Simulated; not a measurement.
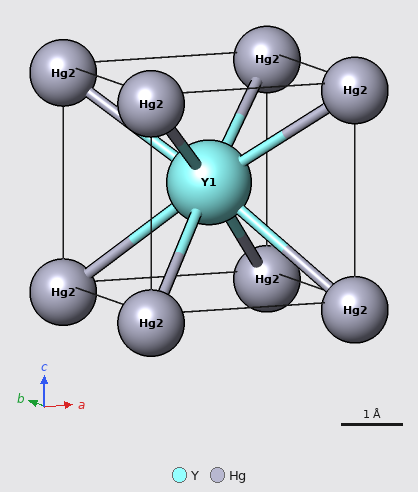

Figure 1. The input geometry (ball-and-stick view of the cell of the calculation, set on other vectors, seen slightly off an axis; atoms are numbered from 1 in the order of the input). An atom can appear more than once, as a periodic image.

**Single-point calculation of YHg**

The run: single-point calculation of YHg (P4mm, 2 atoms in the cell). Method and program: DFT r2SCAN, scalar-relativistic, plane waves, PAW, no spin polarisation.

The structure derives from an entry of the Crystallography Open Database. It belongs to a series of runs on one base structure; here: atom 2 (Hg) moved by (-0.150, +0.000) A along x and y. Figures and captions count atoms from 1; the log counts them from 0 in places.

Input:
```yaml
crystal:
  lattice:
    - [3.682, 0.0, 0.0]
    - [0.0, 3.682, 0.0]
    - [0.0, 0.0, 3.682]
  atoms:
    - { symbol: "Y", position: [0.5, 0.5, 0.5] }
    - { symbol: Hg, position: [-0.040738729, 0.0, 0.0] }
basis:
  ecutwfc: 500
kpoints:
  mp_grid: { grid: [14, 14, 14] }
hamiltonian:
  xc: r2scan
scf:
  occupations: { method: gaussian, width: 0.15 }
output:
  forces: true
  stress: true
  eigenvalues: true
```

Command:
```bash
dft run input.yaml --threads 1 --pin off --max-ram 2560MiB --backend cpu --events-out ev --progress --plain --runs-dir out
```

Output:
```
Engine: dft, aarch64-unknown-linux-gnu
Pseudopotentials: kind: paw
Pseudopotential: Y, paw, valence charge 11, recommended cutoff 500 eV (meta_gga), Y.paw
Pseudopotential: Hg, paw, valence charge 20, recommended cutoff 500 eV (meta_gga), Hg.paw
Functional definition: r2SCAN
  parameter k0 = 0.174
  parameter k1 = 0.065
  parameter a1 = 4.9479
  exchange = r2scan_x(k0 = k0, k1 = k1, a1 = a1)
  correlation = r2scan_c
Crystal: 2 atoms, lattice volume = 49.917 Å³
Basis set: ecut = 500 eV, 1309 PW (Γ), exchange–correlation on 108×108×108 points (64 copies of the dense FFT grid, shifted against one another)
Bands: 20, of which v1, the nominal top of the filled ones, is band 16 counted from 1 (15 counted from 0)
Symmetry: 8 space group operations
Space group: P4mm (ITA 99), of the structure as read, at distance tolerance 3.7e-5 Å
k-points: 288 of 2744 (time reversal used)
Non-local potential: Y, projectors of the file, l = 0: 3, l = 1: 2, l = 2: 2, l = 3: 1
Non-local potential: Hg, projectors of the file, l = 0: 3, l = 1: 2, l = 2: 2, l = 3: 1
PAW form: soft (Blöchl's): semilocal exchange-correlation on the pseudo side does not see the compensation charge
PAW frozen core: Y, regenerated for the run's functional (the file was generated under x = pbe(κ = 0.804, μ = 0.2195149727645171), c = pbe(β = 0.06672455060314922))
PAW frozen core: Hg, regenerated for the run's functional (the file was generated under x = pbe(κ = 0.804, μ = 0.2195149727645171), c = pbe(β = 0.06672455060314922))
PAW one-centre angular grid: Y, 590 points (default); XC on 160 Gauss nodes
PAW one-centre angular grid: Hg, 590 points (default); XC on 160 Gauss nodes
Initial density: superposition of atomic densities (neutral atoms: chi_scale 0, normalization atom), corrected by the library's trained network
Initial wavefunctions: pseudopotential atomic-orbital guess
Functional: x = r2scan, c = r2scan; τ floored in thin density (d = 2e-4 eV/Å³)
SCF iter   1: F=—  HF=-17688.702358 eV  |F-HF|=—  |Δ(HF+E_count)|=         —  Δρ=7.68e-3  dr2=5.71e-2  dr2_τ=9.72e-3  ethr=1.77e-3  ⟨swp⟩=5.0  Hψ=23186  notcnv=0
preconditioner: auto → Kerker (q_TF=auto, 2.520 Å⁻¹)  [metal: Δε(μ)=0.010 eV  Ē_g=9.080 eV  σ=0.150 eV  W_gap=0.04  n_scr=18 (ndim 8)  ℏωp=20.4 eV  f_vac=0.000  D(μ)=1.28/eV (n_scr^D=6)]
SCF iter   2: F=—  HF=-17688.728757 eV  |F-HF|=—  |Δ(HF+E_count)|=   2.64e-2  Δρ=4.80e-3  dr2=2.54e-2  dr2_τ=5.51e-4  ethr=1.84e-4  ⟨swp⟩=1.8  Hψ=8449  notcnv=0
SCF iter   3: F=—  HF=-17688.723409 eV  |F-HF|=—  |Δ(HF+E_count)|=   5.35e-3  Δρ=1.12e-3  dr2=8.81e-4  dr2_τ=1.58e-4  ethr=8.21e-5  ⟨swp⟩=2.3  Hψ=8134  notcnv=0
SCF iter   4: F=—  HF=-17688.723558 eV  |F-HF|=—  |Δ(HF+E_count)|=   1.49e-4  Δρ=3.39e-4  dr2=8.63e-5  dr2_τ=3.48e-6  ethr=2.84e-6  ⟨swp⟩=2.4  Hψ=8712  notcnv=0
SCF iter   5: F=—  HF=-17688.723589 eV  |F-HF|=—  |Δ(HF+E_count)|=   3.13e-5  Δρ=7.73e-5  dr2=2.33e-6  dr2_τ=2.22e-7  ethr=2.78e-7  ⟨swp⟩=2.6  Hψ=9120  notcnv=0
SCF iter   6: F=—  HF=-17688.723592 eV  |F-HF|=—  |Δ(HF+E_count)|=   2.32e-6  Δρ=2.20e-5  dr2=2.85e-7  dr2_τ=1.91e-8  ethr=7.50e-9  ⟨swp⟩=2.0  Hψ=8082  notcnv=0
SCF iter   7: F=-17688.723592 eV  HF=-17688.723592 eV  |F-HF|=5.27e-9  |Δ(HF+E_count)|=   2.57e-7  Δρ=8.36e-6  dr2=5.85e-8  dr2_τ=6.18e-9  ethr=3.23e-10  ⟨swp⟩=6.1  Hψ=24298  notcnv=0
SCF 1 converged in 7 iterations: F = -17688.723592 eV  dr2 = 5.85e-8
  greatest PAW one-centre occupation: 1.002 electrons in one spin orbital (limit 2), on the Hg atom at site 1 (counted from 0), in its partial waves of l = 0
```

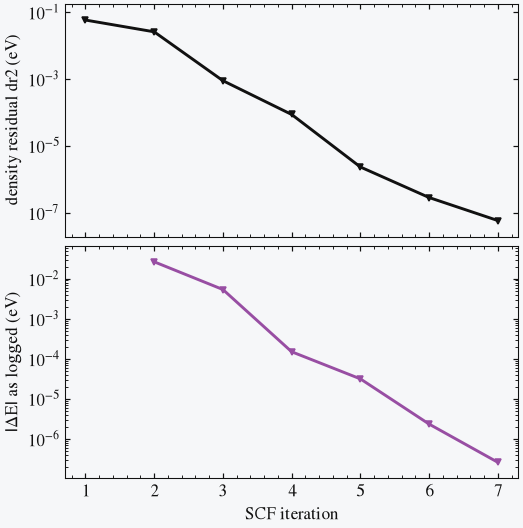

Figure 2. Convergence of the self-consistent field: density residual dr2 and size of the energy change against the SCF iteration. The residual falls at every step.

```
SCF converged after 7 iterations
Free energy (F): -17688.723592 eV
Harris-Foulkes:  -17688.723592 eV  (|F-HF|=5.27e-9)
Internal energy: -17688.708101 eV  (E = F + TS)
E sigma→0 (E₀):  -17688.715847 eV
Entropy (-TS):   -0.015491 eV (-7.745 meV/atom)
Fermi energy:    13.972829 eV
--- Per-component energies (eV) ---
  E_band       = -526.313596
  E_kinetic    = 909.106536
  E_local      = -3335.539515  (includes V_loc(G=0)·N_el)
  E_nonlocal   = 119.657627
  E_hartree    = 1384.927153
  E_xc         = -378.242997
  E_vxc        = -515.385525  (∫ρ·V_xc dr)
  E_paw        = -12810.769193  (= ΣΔE_a)
  E_vpaw       = -506.751560  (= ΣTr[D̂ρ^β])
  E_aug_tail   = 0.000389  (compensation charges beyond the density's cutoff)
  E_vtau       = 32.755654  (kinetic-family band-sum trace: ∫τ·v_τ [+ j·A + Jᵃ·Aᵃ] dr)
  E_ewald      = -3577.545219
  E_core_change = -0.302881  (= ΣΔE_core)
  E_smearing   = -0.015491  (= −TS)
  E_closure    = -0.000000  (closes the sum)
  Σ components = -17688.723592   (vs F -17688.723592, Δ=0.00e0)
--- Forces (eV/Å), atoms counted from 1 ---
  atom   1  Y     -0.35750637     0.00000000     0.00000000
  atom   2  Hg     0.35757765     0.00000000     0.00000000
  max |Σ_I F_I| component: 7.13e-5 eV/Å
--- Stress (GPa, compression-positive) ---
        1.639496       0.000000       0.000000
        0.000000       1.883793       0.000000
        0.000000       0.000000       1.883793
  P = ⅓ Tr σ = 1.8024 GPa (18.024 kbar)
--- Band table (eV; the first three rows and the last of 288) ---
  k-point 0: bands = ["-104.0328", "-51.8105", "-51.8105", "-51.8066", "-30.9051", "-10.1253", "-10.1253", "-10.1197", "5.4907", "5.6823", "5.7027", "6.3078", "6.3262", "6.3262", "14.2715", "14.3745", "17.9205", "17.9205", "17.9892", "18.5698"]
  k-point 1: bands = ["-104.0328", "-51.8106", "-51.8105", "-51.8066", "-30.9043", "-10.1387", "-10.1244", "-10.1187", "5.5646", "5.7006", "5.7213", "6.3011", "6.3195", "6.3295", "14.2562", "14.3464", "17.4186", "17.4604", "17.9507", "18.1881"]
  k-point 2: bands = ["-104.0328", "-51.8111", "-51.8104", "-51.8066", "-30.9019", "-10.1761", "-10.1219", "-10.1161", "5.7137", "5.7287", "5.8688", "6.2835", "6.3005", "6.3372", "14.1084", "14.2739", "16.7510", "16.8278", "17.5973", "17.9230"]
  k-point 287: bands = ["-104.0327", "-51.8132", "-51.8132", "-51.8093", "-30.8568", "-10.3164", "-10.3164", "-10.3103", "5.9664", "5.9726", "5.9726", "6.7554", "6.7601", "11.4418", "11.7987", "11.7987", "12.2575", "19.0594", "19.0613", "19.6409"]
```

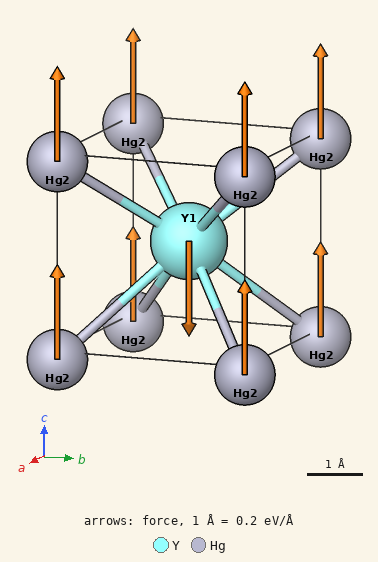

Figure 3. Forces on the atoms as orange arrows (ball-and-stick view of the cell of the calculation, set on other vectors, seen slightly off an axis; atoms are numbered from 1 in the order of the input). The largest act on Hg2 (0.36 eV/Å); Y1 (0.36 eV/Å). The geometry is not a stationary point of this energy.

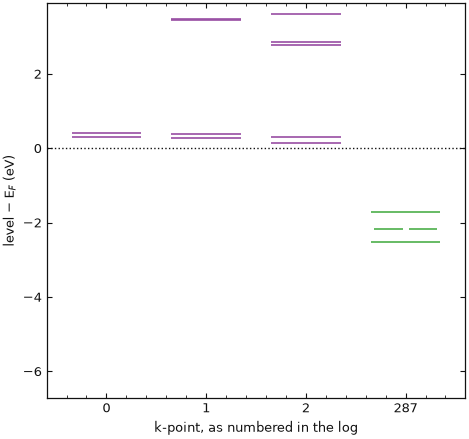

Figure 4. Kohn–Sham levels near the Fermi level (dotted) at the few k-points that the log prints; levels within 0.02 eV of each other stand side by side. The system is metallic on the full mesh.

Key numbers:

- outcome: converged
- space group (tolerance 0.01 Å): P4mm (99)
- electrons treated: 31
- free energy: −17688.7236 eV
- Fermi energy: 13.973 eV
- gap on the k-point mesh: none (metallic)
- pressure: 1.80 GPa
- largest force (length of the vector): 0.358 eV/Å
- hardware: 1 thread of Arm Neoverse V1, 24 GiB of memory available, shared host
- wall time: 64 s
- peak memory: 0.67 GiB

Notes:

Spin–orbit coupling is left out, which matters for Hg.
